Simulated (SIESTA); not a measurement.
System: Re, space group P-1 (No. 2).

Input of the run:
```
from ase.io import read
from ase.calculators.siesta import Siesta
from ase.units import Ry, GPa
from ase.eos import EquationOfState

atoms = read("Re.cif")

fdf = {
    'SCFMustConverge': False,
    'DM.InitSpin': ['  1   0.999    54.74    45.00'],
    'WriteOrbMom': 'true',
    'OccupationFunction': 'FD',
    'ElectronicTemperature': '0.05 eV',
    'MaxSCFIterations': '200',
    'SCF.Mixer.Method': 'Pulay',
    'SCF.Mixer.Weight': '0.1',
    'SCF.Mixer.History': '10',
    'SCF.DM.Tolerance': '5.0e-05',
    'SCF.H.Tolerance': '1.0e-03 eV',
    'WriteForces': 'true',
    'Charge.Mulliken': 'end',
}
calc = Siesta(
    label="Re",
    command="siesta < PREFIX.fdf > PREFIX.out",
    pseudo_path="pseudos",
    pseudo_qualifier="",
    xc=('VDW', 'LMKLL'),
    basis_set="TZP",
    mesh_cutoff=800 * Ry,
    energy_shift=0.01 * Ry,
    kpts=[9, 9, 9],
    spin="spin-orbit",
    fdf_arguments=fdf,
)
atoms.calc = calc

cell0 = atoms.cell.copy()
volumes, energies = [], []
for x in [0.94, 0.96, 0.98, 1.0, 1.02, 1.04, 1.06]:
    atoms.set_cell(cell0 * x ** (1 / 3), scale_atoms=True)
    volumes.append(atoms.get_volume() / len(atoms))
    energies.append(atoms.get_potential_energy(force_consistent=True) / len(atoms))
    print(f"V = {volumes[-1]:.5f} A^3/atom   F = {energies[-1]:.6f} eV/atom", flush=True)
v0, e0, b0 = EquationOfState(volumes, energies, eos="birchmurnaghan").fit()
print(f"v0 = {v0:.4f} A^3/atom, e0 = {e0:.5f} eV/atom, B0 = {b0 / GPa:.1f} GPa")
```

Command:
```bash
python run.py
```

Method: DFT in numerical atomic orbitals with pseudopotentials, non-collinear spins; energies at scaled volumes of the given cell, shape and fractions fixed, counted from the fit's minimum, third-order Birch-Murnaghan fit (SIESTA 5.4.2). Level: vdW-DF2, spin-orbit coupling, noncollinear.

- k mesh: 9×9×9
- occupations: Fermi–Dirac
- smearing width: 0.05 eV
- potentials: PseudoDojo 0.4 standard NC
- program settings: basis TZP, mesh cutoff 800 Ry

Describe the result: the energy against volume. The volume takes the values 14.48, 14.79, 15.10, 15.41, 15.72, 16.02, 16.33 Å³/atom.

A third-order Birch–Murnaghan fit gives V0 = 15.41 Å³/atom, B0 = 344 GPa and B′ = 5.7. The energy is 69.26 meV/atom at volume 14.48 Å³/atom and 51.57 meV/atom at 16.33 Å³/atom; the lowest computed point is at volume 15.41 Å³/atom (−0.02 meV/atom), in a single well.

```csv
volume (Å³/atom),energy (meV/atom)
14.48,69.26
14.79,29.59
15.10,7.24
15.41,-0.02
15.72,6.05
16.02,23.79
16.33,51.57
```

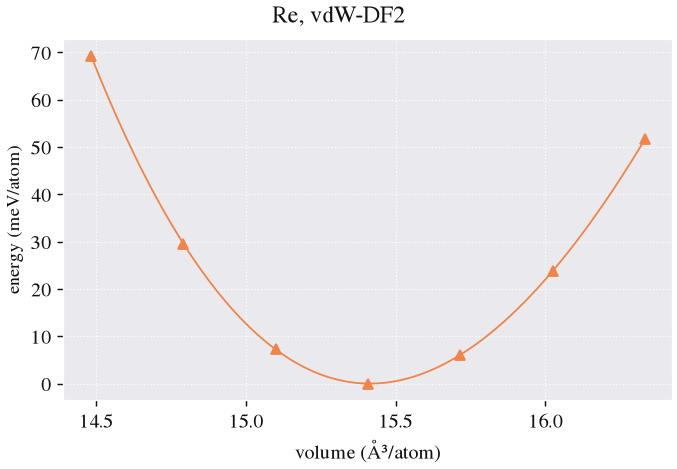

Limits of the calculation: short basis over semicore shells; shape and atomic fractions are frozen while scaling, which makes layered, chain and framework solids too stiff.

The vdW-DF2 equation of state with spin-orbit coupling behind this took 5.4 min of wall time on one thread of Arm Neoverse V2. The host was shared with other jobs.
